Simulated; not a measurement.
## Single-point calculation of MoTe$_{2}$ (part 1 of 2)

- system: MoTe$_{2}$ (P6₃/mmc, 6 atoms in the cell)
- method: DFT PBE+U, scalar-relativistic, plane waves, PAW, Ueff = 4 eV on Mo atom 5 d; Ueff = 4 eV on Mo atom 6 d, spin-polarised

The structure derives from an entry of the Crystallography Open Database. It belongs to a series of runs on one base structure; here: from atoms, default search. Figures and captions count atoms from 1; the log counts them from 0 in places.

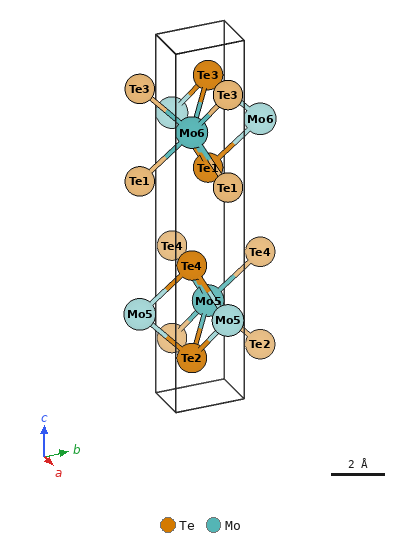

Fig. 1: The input geometry (ball-and-stick view of the cell of the calculation, seen slightly off an axis; neighbours outside the cell are drawn fainter; atoms are numbered from 1 in the order of the input). Near neighbours in the crystal (not all of them lie inside the picture): Te has 3 Mo at 2.72 Å; Mo has 6 Te at 2.72 Å.

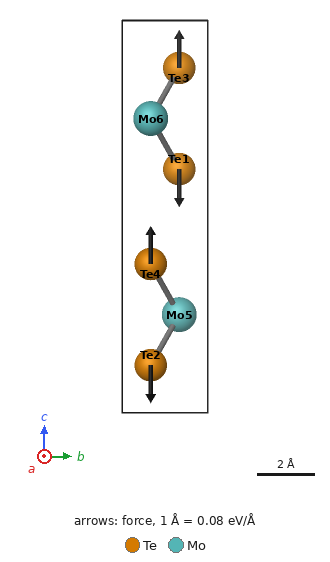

Fig. 2: Forces on the atoms as black arrows (ball-and-stick view of the cell of the calculation, along the a axis; atoms are numbered from 1 in the order of the input). The largest act on all 4 Te atoms (0.11 eV/Å). The geometry is not a stationary point of this energy.

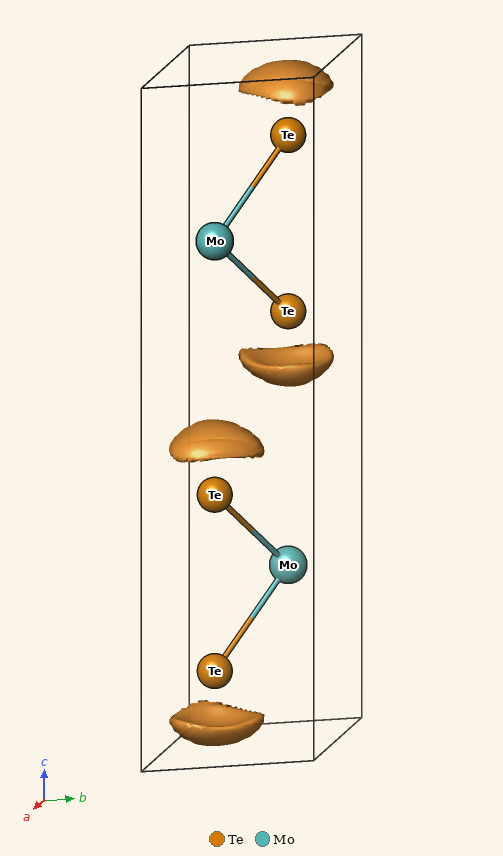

Fig. 3: Isosurface of the ELF at 0.7 (orange), seen slightly off an axis. Core shells and regions of very low density are left out. Sticks mark near contacts. The outline is the cell set on symmetry axes. Along the contacts the grid gives the following. Te–Mo (2.72 Å): the ELF is about 0.55 at the midpoint. In a PAW calculation such maps are meaningful between the atoms, not at the nuclei.

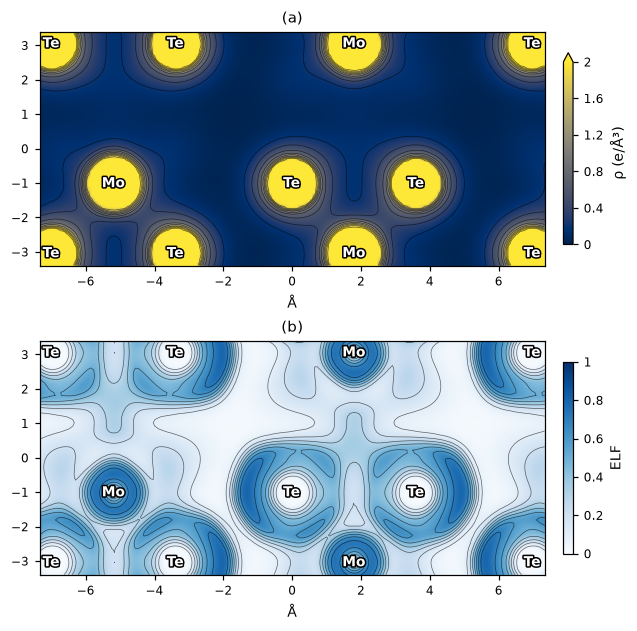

Fig. 4: (a) valence electron density; (b) electron localisation function on the (110) plane of the conventional cell. The plane passes through Te and Mo nuclei. Te–Mo (2.72 Å): ρ is about 0.45 e/Å³ halfway; the ELF is about 0.55 at the midpoint. Away from the nuclei the density in this plane falls to 0.02 e/Å³ at its lowest. The strong features right at Mo lie inside the PAW spheres (semicore, d or f shells) and say nothing about bonding.

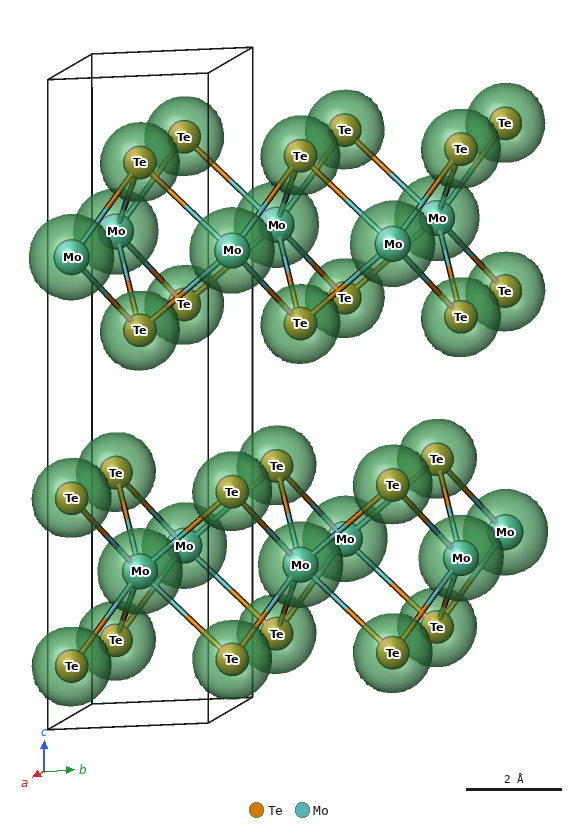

Fig. 5: Isosurface of the valence charge density (pseudo) at 1 e/Å³ (green), seen slightly off an axis. Sticks mark near contacts. The outline is the cell set on symmetry axes. At this value the density breaks into separate islands; it holds about 65 % of the electrons treated as valence (semicore included). It is pinched off along the Te–Mo (2.72 Å) contacts. On the grid the lowest density along these lines, outside the cores, is 0.45 e/Å³ (Te–Mo, 2.72 Å).

These pictures come from the run below.

The input
```yaml
crystal:
  lattice:
    - [3.51819974, 0.0, 0.0]
    - [-1.75909987, 3.04685035, 0.0]
    - [0.0, 0.0, 13.97359995]
  atoms:
    - { symbol: Te, position: [0.3333333333, 0.6666666667, 0.621] }
    - { symbol: Te, position: [0.6666666667, 0.3333333333, 0.121] }
    - { symbol: Te, position: [0.3333333333, 0.6666666667, 0.879] }
    - { symbol: Te, position: [0.6666666667, 0.3333333333, 0.379] }
    - { symbol: Mo, position: [0.3333333333, 0.6666666667, 0.25], spin: 2.0 }
    - { symbol: Mo, position: [0.6666666667, 0.3333333333, 0.75], spin: -2.0 }
basis:
  ecutwfc: 420
  ecutrho_ratio: 4
kpoints:
  mp_grid: { grid: [6, 6, 2] }
hamiltonian:
  xc: pbe
  hubbard:
    sites: [{ site: 4, l: d, u_eff: 4.0 }, { site: 5, l: d, u_eff: 4.0 }]
scf:
  occupations: { method: gaussian, width: 0.05 }
output:
  forces: true
  stress: true
  eigenvalues: true
  populations: true
  hubbard: { sites: [{ site: 4, l: d }, { site: 5, l: d }] }
  write_density: true
  write_potential: true
  elf: true
  volumetric_format: npy
magnetization:
  spin_polarized: true
```

Run as:
```bash
dft run input.yaml --threads 4 --pin off --max-ram 6144MiB --backend cpu --events-out ev --progress --plain --runs-dir out
```

Output
```
Te: projections on atomic orbitals take those of the free atom [Kr] 4d10 5s2 5p4, of charge +0.00 (hamiltonian.pseudopotentials.projection_atoms); the dataset's partial waves leave at most 7.8e-6 of an orbital's norm unspanned inside its sphere
Mo: projections on atomic orbitals take those of the free atom [Ar 3d10] 4s2 4p6 4d5 5s1, of charge +0.00 (hamiltonian.pseudopotentials.projection_atoms); the dataset's partial waves leave at most 6.0e-6 of an orbital's norm unspanned inside its sphere
Engine: dft, aarch64-unknown-linux-gnu
Pseudopotentials: kind: paw
Pseudopotential: Te, paw, valence charge 16, recommended cutoff 420 eV (normal), Te.paw
Pseudopotential: Mo, paw, valence charge 14, recommended cutoff 420 eV (normal), Mo.paw
Functional definition: PBE
  parameter kappa = 0.804
  parameter beta = 0.06672455060314922
  exchange = pbe_x(kappa = kappa, mu = beta*pi^2/3)
  correlation = pbe_c(beta = beta)
Crystal: 6 atoms, lattice volume = 149.789 Å³
Basis set: ecut = 420 eV, 2909 PW (Γ), exchange–correlation on 48×48×192 points (8 copies of the dense FFT grid, shifted against one another)
Bands: 58, of which v1, the nominal top of the filled ones, is band 46 counted from 1 (45 counted from 0)
Symmetry: 12 space group operations
Space group: P-6m2 (ITA 187), of the structure as read, at distance tolerance 5.3e-5 Å
Magnetic group: BNS 194.267 (UNI 1497), of the structure as read, at distance tolerance 5.3e-5 Å
k-points: 14 of 72 (time reversal used)
Non-local potential: Te, projectors of the file, l = 0: 2, l = 1: 2, l = 2: 2, l = 3: 2
Non-local potential: Mo, projectors of the file, l = 0: 3, l = 1: 2, l = 2: 2, l = 3: 1
PAW form: soft (Blöchl's): semilocal exchange-correlation on the pseudo side does not see the compensation charge
PAW one-centre angular grid: Te, 590 points (default); XC on 64 Gauss nodes
PAW one-centre angular grid: Mo, 590 points (default); XC on 64 Gauss nodes
Initial density: superposition of atomic densities (chi_scale 0.1, normalization cell)
Starting moments: Σ|m| = 4 μB on 2 of 6 sites
Starting magnetic order: antiferromagnet; an inversion exchanges its spin sublattices: spin-degenerate at every k-point
Initial wavefunctions: pseudopotential atomic-orbital guess
Functional: x = pbe(κ = 0.804, μ = 0.2195149727645171), c = pbe(β = 0.06672455060314922)
SCF iter   1: F=—  HF=-37823.176139 eV  |F-HF|=—  |Δ(HF+E_count)|=         —  Δρ=3.85e-2 (↑3.85e-2 ↓3.85e-2)  dr2=3.92e0  dr2_m=1.36e0  M=0.000 μB ∫|m|=3.307 μB  β_m=0.30  ethr=3.10e-3  ⟨swp⟩=7.0  Hψ=6333  notcnv=0  defer=12
preconditioner: auto → Resta (q_TF=auto, 2.515 Å⁻¹)  ε∞=5.6  [insulator: Δε(μ)=0.069 eV  Ē_g=8.474 eV  σ=0.050 eV  W_gap=0.59  n_scr=52 (ndim 8)  ℏωp=18.2 eV  f_vac=0.007  D(μ)=4.42/eV (n_scr^D=40)  ε∞_Penn≈5.6]
spin=Collinear: Resta preconditioning applied to the charge; magnetization (m = ρ↑ − ρ↓) channel mixes plain (no charge-response kernel on spin).
SCF iter   2: F=—  HF=-37822.918678 eV  |F-HF|=—  |Δ(HF+E_count)|=   2.57e-1  Δρ=2.70e-2 (↑2.70e-2 ↓2.70e-2)  dr2=1.53e0  dr2_m=7.83e-1  M=0.000 μB ∫|m|=3.113 μB  β_m=0.30  ethr=3.10e-3  ⟨swp⟩=2.1  Hψ=2212  notcnv=0  defer=94
preconditioner: auto → Kerker (q_TF=auto, 2.515 Å⁻¹)  [metal: Δε(μ)=0.050 eV  Ē_g=8.326 eV  σ=0.050 eV  W_gap=0.44  n_scr=52 (ndim 8)  ℏωp=18.2 eV  f_vac=0.007  D(μ)=2.97/eV (n_scr^D=8)]
spin=Collinear: Kerker preconditioning applied to the charge; magnetization (m = ρ↑ − ρ↓) channel mixes plain (no charge-response kernel on spin).
SCF iter   3: F=—  HF=-37823.023769 eV  |F-HF|=—  |Δ(HF+E_count)|=   1.05e-1  Δρ=1.96e-2 (↑1.96e-2 ↓1.96e-2)  dr2=1.19e0  dr2_m=4.47e-1  M=0.000 μB ∫|m|=2.942 μB  β_m=0.30  ethr=1.66e-3  ⟨swp⟩=2.0  Hψ=1844  notcnv=0  defer=104
SCF iter   4: F=—  HF=-37823.071418 eV  |F-HF|=—  |Δ(HF+E_count)|=   4.76e-2  Δρ=1.60e-2 (↑1.60e-2 ↓1.60e-2)  dr2=4.31e-1  dr2_m=3.00e-1  M=0.000 μB ∫|m|=2.632 μB  β_m=0.30  ethr=1.30e-3  ⟨swp⟩=2.9  Hψ=2358  notcnv=0  defer=106
SCF iter   5: F=—  HF=-37823.121437 eV  |F-HF|=—  |Δ(HF+E_count)|=   5.00e-2  Δρ=1.13e-2 (↑1.13e-2 ↓1.13e-2)  dr2=5.33e-2  dr2_m=1.68e-1  M=-0.000 μB ∫|m|=2.500 μB  β_m=0.30  ethr=4.68e-4  ⟨swp⟩=2.5  Hψ=2147  notcnv=0  defer=106
SCF iter   6: F=—  HF=-37823.201729 eV  |F-HF|=—  |Δ(HF+E_count)|=   8.03e-2  Δρ=9.20e-3 (↑9.19e-3 ↓9.20e-3)  dr2=9.53e-3  dr2_m=1.15e-1  M=-0.000 μB ∫|m|=2.288 μB  β_m=0.30  ethr=5.79e-5  ⟨swp⟩=2.1  Hψ=3186  notcnv=0  defer=110
SCF iter   7: F=—  HF=-37823.257114 eV  |F-HF|=—  |Δ(HF+E_count)|=   5.54e-2  Δρ=8.08e-3 (↑8.08e-3 ↓8.08e-3)  dr2=1.74e-3  dr2_m=8.90e-2  M=-0.000 μB ∫|m|=2.071 μB  β_m=0.30  ethr=1.04e-5  ⟨swp⟩=2.0  Hψ=2234  notcnv=0  defer=110
SCF iter   8: F=—  HF=-37823.307668 eV  |F-HF|=—  |Δ(HF+E_count)|=   5.06e-2  Δρ=7.40e-3 (↑7.40e-3 ↓7.40e-3)  dr2=1.77e-3  dr2_m=7.45e-2  M=-0.000 μB ∫|m|=1.852 μB  β_m=0.30  ethr=1.89e-6  ⟨swp⟩=2.1  Hψ=2752  notcnv=0  defer=110
SCF iter   9: F=—  HF=-37823.353532 eV  |F-HF|=—  |Δ(HF+E_count)|=   4.59e-2  Δρ=6.37e-3 (↑6.37e-3 ↓6.36e-3)  dr2=2.11e-3  dr2_m=5.53e-2  M=-0.000 μB ∫|m|=1.672 μB  β_m=0.30  ethr=1.89e-6  ⟨swp⟩=2.4  Hψ=2952  notcnv=0  defer=104
SCF iter  10: F=—  HF=-37823.388139 eV  |F-HF|=—  |Δ(HF+E_count)|=   3.46e-2  Δρ=5.42e-3 (↑5.42e-3 ↓5.42e-3)  dr2=3.72e-4  dr2_m=4.02e-2  M=-0.000 μB ∫|m|=1.517 μB  β_m=0.30  ethr=1.89e-6  ⟨swp⟩=2.0  Hψ=2170  notcnv=0  defer=104
SCF iter  11: F=—  HF=-37823.414449 eV  |F-HF|=—  |Δ(HF+E_count)|=   2.63e-2  Δρ=4.68e-3 (↑4.68e-3 ↓4.68e-3)  dr2=4.41e-4  dr2_m=2.99e-2  M=-0.000 μB ∫|m|=1.377 μB  β_m=0.30  ethr=4.04e-7  ⟨swp⟩=2.8  Hψ=2952  notcnv=0  defer=104
SCF iter  12: F=—  HF=-37823.434582 eV  |F-HF|=—  |Δ(HF+E_count)|=   2.01e-2  Δρ=4.06e-3 (↑4.06e-3 ↓4.06e-3)  dr2=5.42e-5  dr2_m=2.26e-2  M=-0.000 μB ∫|m|=1.251 μB  β_m=0.30  ethr=4.04e-7  ⟨swp⟩=2.5  Hψ=2824  notcnv=0  defer=104
SCF iter  13: F=—  HF=-37823.450343 eV  |F-HF|=—  |Δ(HF+E_count)|=   1.58e-2  Δρ=3.56e-3 (↑3.56e-3 ↓3.56e-3)  dr2=2.10e-5  dr2_m=1.74e-2  M=0.000 μB ∫|m|=1.138 μB  β_m=0.30  ethr=5.89e-8  ⟨swp⟩=3.0  Hψ=3206  notcnv=0  defer=116
Mixer restart at iter 13: flushing history
spin-set hold released at iteration 13 (site moments contracting): the magnetisation degrees of freedom join the quasi-Newton model from the next iteration; the mixer history was flushed
SCF iter  14: F=—  HF=-37823.462758 eV  |F-HF|=—  |Δ(HF+E_count)|=   1.24e-2  Δρ=3.14e-3 (↑3.14e-3 ↓3.14e-3)  dr2=2.64e-5  dr2_m=1.36e-2  M=0.000 μB ∫|m|=1.035 μB  β_m=0.30  ethr=2.28e-8  ⟨swp⟩=3.3  Hψ=3282  notcnv=0  defer=126
SCF iter  15: F=—  HF=-37823.494818 eV  |F-HF|=—  |Δ(HF+E_count)|=   3.21e-2  Δρ=1.83e-3 (↑1.83e-3 ↓1.83e-3)  dr2=2.18e-5  dr2_m=4.60e-3  M=0.000 μB ∫|m|=0.686 μB  β_m=0.82  ethr=2.28e-8  ⟨swp⟩=4.1  Hψ=3942  notcnv=0  defer=126
SCF iter  16: F=—  HF=-37823.514026 eV  |F-HF|=—  |Δ(HF+E_count)|=   1.92e-2  Δρ=2.42e-4 (↑2.42e-4 ↓2.42e-4)  dr2=2.26e-5  dr2_m=7.78e-5  M=0.000 μB ∫|m|=0.212 μB  β_m=0.91  ethr=2.28e-8  ⟨swp⟩=4.3  Hψ=4346  notcnv=0  defer=128
SCF iter  17: F=—  HF=-37823.514657 eV  |F-HF|=—  |Δ(HF+E_count)|=   6.31e-4  Δρ=1.76e-4 (↑1.76e-4 ↓1.76e-4)  dr2=3.60e-5  dr2_m=3.86e-5  M=0.000 μB ∫|m|=0.156 μB  β_m=0.96  ethr=2.28e-8  ⟨swp⟩=3.0  Hψ=3185  notcnv=0  defer=134
SCF iter  18: F=—  HF=-37823.514989 eV  |F-HF|=—  |Δ(HF+E_count)|=   3.32e-4  Δρ=1.47e-4 (↑1.47e-4 ↓1.47e-4)  dr2=1.70e-5  dr2_m=2.80e-5  M=0.000 μB ∫|m|=0.126 μB  β_m=0.98  ethr=2.28e-8  ⟨swp⟩=2.8  Hψ=2952  notcnv=0  defer=134
SCF iter  19: F=—  HF=-37823.515591 eV  |F-HF|=—  |Δ(HF+E_count)|=   6.02e-4  Δρ=8.89e-5 (↑8.89e-5 ↓8.89e-5)  dr2=5.54e-6  dr2_m=1.03e-5  M=0.000 μB ∫|m|=0.067 μB  β_m=0.99  ethr=1.84e-8  ⟨swp⟩=3.5  Hψ=3440  notcnv=0  defer=134
SCF iter  20: F=—  HF=-37823.515840 eV  |F-HF|=—  |Δ(HF+E_count)|=   2.48e-4  Δρ=3.23e-5 (↑3.23e-5 ↓3.23e-5)  dr2=1.29e-5  dr2_m=3.92e-7  M=0.000 μB ∫|m|=0.007 μB  β_m=0.99  ethr=6.02e-9  ⟨swp⟩=3.6  Hψ=3550  notcnv=0  defer=134
SCF iter  21: F=—  HF=-37823.515841 eV  |F-HF|=—  |Δ(HF+E_count)|=   1.42e-6  Δρ=9.32e-6 (↑9.31e-6 ↓9.32e-6)  dr2=1.14e-6  dr2_m=4.37e-8  M=0.000 μB ∫|m|=0.001 μB  β_m=0.92  ethr=6.02e-9  ⟨swp⟩=2.1  Hψ=2824  notcnv=0  defer=134
iter 22 did not close the SCF: its close was put off for a magnetic moment that had not settled (scf_convergence_deferred on its scf_iter line)
SCF iter  22: F=-37823.515841 eV  HF=-37823.515841 eV  |F-HF|=1.21e-8  |Δ(HF+E_count)|=   3.67e-9  Δρ=2.06e-6 (↑2.06e-6 ↓2.05e-6)  dr2=3.29e-8  dr2_m=2.30e-9  M=0.000 μB ∫|m|=0.000 μB  β_m=0.96  ethr=1.09e-10  ⟨swp⟩=14.9  Hψ=12575  notcnv=0
SCF iter  23: F=-37823.515841 eV  HF=-37823.515841 eV  |F-HF|=1.72e-8  |Δ(HF+E_count)|=   8.51e-9  Δρ=8.05e-7 (↑8.02e-7 ↓8.05e-7)  dr2=2.17e-8  dr2_m=5.93e-11  M=0.000 μB ∫|m|=0.000 μB  ethr=3.58e-11  ⟨swp⟩=6.0  Hψ=8513  notcnv=0
SCF 1 converged in 23 iterations: F = -37823.515841 eV  dr2 = 2.17e-8
  greatest PAW one-centre occupation: 0.998 electrons in one spin orbital (limit 2), on the Mo atom at site 5 (counted from 0), in its partial waves of l = 0
Symmetry: 4 space group operations
k-points: 26 of 72 (time reversal used)
Initial density: read from a saved state, or passed on in memory by an earlier SCF of this step, an earlier step, the calling program or the single point that the run made first
Starting moments: Σ|m| = 4 μB on 2 of 6 sites; this step starts from the density that it was given
Initial wavefunctions: those read from a saved state, or passed on in memory by an earlier step or the calling program
iter 1 solved again at ethr=2.36e-11 eV; its pass at ethr=1.09e-6 eV (dr2=2.17e-8 eV) is discarded
SCF iter   1: F=—  HF=-37823.515841 eV  |F-HF|=—  |Δ(HF+E_count)|=         —  Δρ=8.05e-7 (↑8.02e-7 ↓8.05e-7)  dr2=2.17e-8  dr2_m=5.93e-11  M=0.000 μB ∫|m|=0.000 μB  ethr=2.36e-11  ⟨swp⟩=1.0  Hψ=13078  notcnv=0
preconditioner: auto → Resta (q_TF=auto, 2.515 Å⁻¹)  ε∞=6.0  [insulator: Δε(μ)=0.892 eV  Ē_g=8.144 eV  σ=0.050 eV  W_gap=1.00  n_scr=52 (ndim 8)  ℏωp=18.2 eV  f_vac=0.018  D(μ)=0.00/eV (n_scr^D=0)  ε∞_Penn≈6.0]
spin=Collinear: Resta preconditioning applied to the charge; magnetization (m = ρ↑ − ρ↓) channel mixes plain (no charge-response kernel on spin).
SCF iter   2: F=—  HF=-37823.515841 eV  |F-HF|=—  |Δ(HF+E_count)|=   3.51e-7  Δρ=4.59e-6 (↑4.56e-6 ↓4.59e-6)  dr2=1.37e-7  dr2_m=5.12e-9  M=0.000 μB ∫|m|=0.003 μB  ethr=1.09e-6  ⟨swp⟩=1.0  Hψ=8216  notcnv=0
SCF iter   3: F=-37823.515841 eV  HF=-37823.515841 eV  |F-HF|=8.21e-9  |Δ(HF+E_count)|=   3.51e-7  Δρ=8.98e-7 (↑8.97e-7 ↓8.98e-7)  dr2=9.55e-9  dr2_m=4.41e-11  M=0.000 μB ∫|m|=0.000 μB  ethr=1.09e-10  ⟨swp⟩=1.0  Hψ=6241  notcnv=0
an SCF along what the orbitals of the run's state read of its open shells (or to have them read: on a GPU, or by another smearing), with 8 of the crystal's symmetry operations given up (26 k-points in place of 14), reached no lower state that the run goes on to. This is no proof of a minimum
Starting moments: Σ|m| = 10 μB on 2 of 6 sites
iter 1 solved again at ethr=1.49e-3 eV; its pass at ethr=3.10e-3 eV (dr2=1.37e0 eV) is discarded
```

Time and hardware: the run behind this (6 atoms in its input) took 91 s (wall time) on 4 threads of Arm Neoverse V2, with a peak memory of 1.4 GiB. The host was shared, so the time is rough. The program was a development build.
